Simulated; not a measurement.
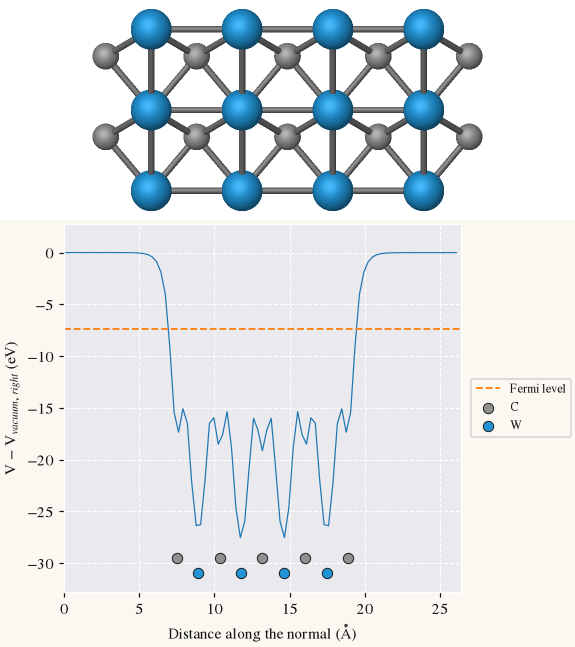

Plane-averaged electrostatic potential energy of an electron across the slab; circles at the bottom mark the heights of the atoms. The structure is drawn too.

Calculation on a (001) slab cut from WC (P-6m2), of composition W4C5 (not the bulk's), ended by C planes, 9 atoms in the cell.

DFT PBE, scalar-relativistic, plane waves, PAW, no spin polarisation, one k point, Γ, 420 eV cutoff.

Q: Read off the work function of each face.

A: The work function is 7.34 eV on the top face and 7.35 eV on the bottom face. The two vacuum levels nearly agree, so the slab has next to no dipole along its normal.

Q: How thick are slab and vacuum?

A: The outermost atoms are 11.4 Å apart, which leaves 15.0 Å of vacuum in a cell 26.4 Å high.

The atoms aren't at rest in this cell (largest force 7.7 eV/Å), so the relaxed material can differ. Spin-orbit coupling is left out, which matters for W.

A run of the PBE single point behind this (9 atoms in its input) took 2.2 s of wall time on 2 threads of Intel Xeon Platinum 8488C (Sapphire Rapids), with a peak memory of 0.4 GiB. The host was shared with other jobs. The program was a development build.
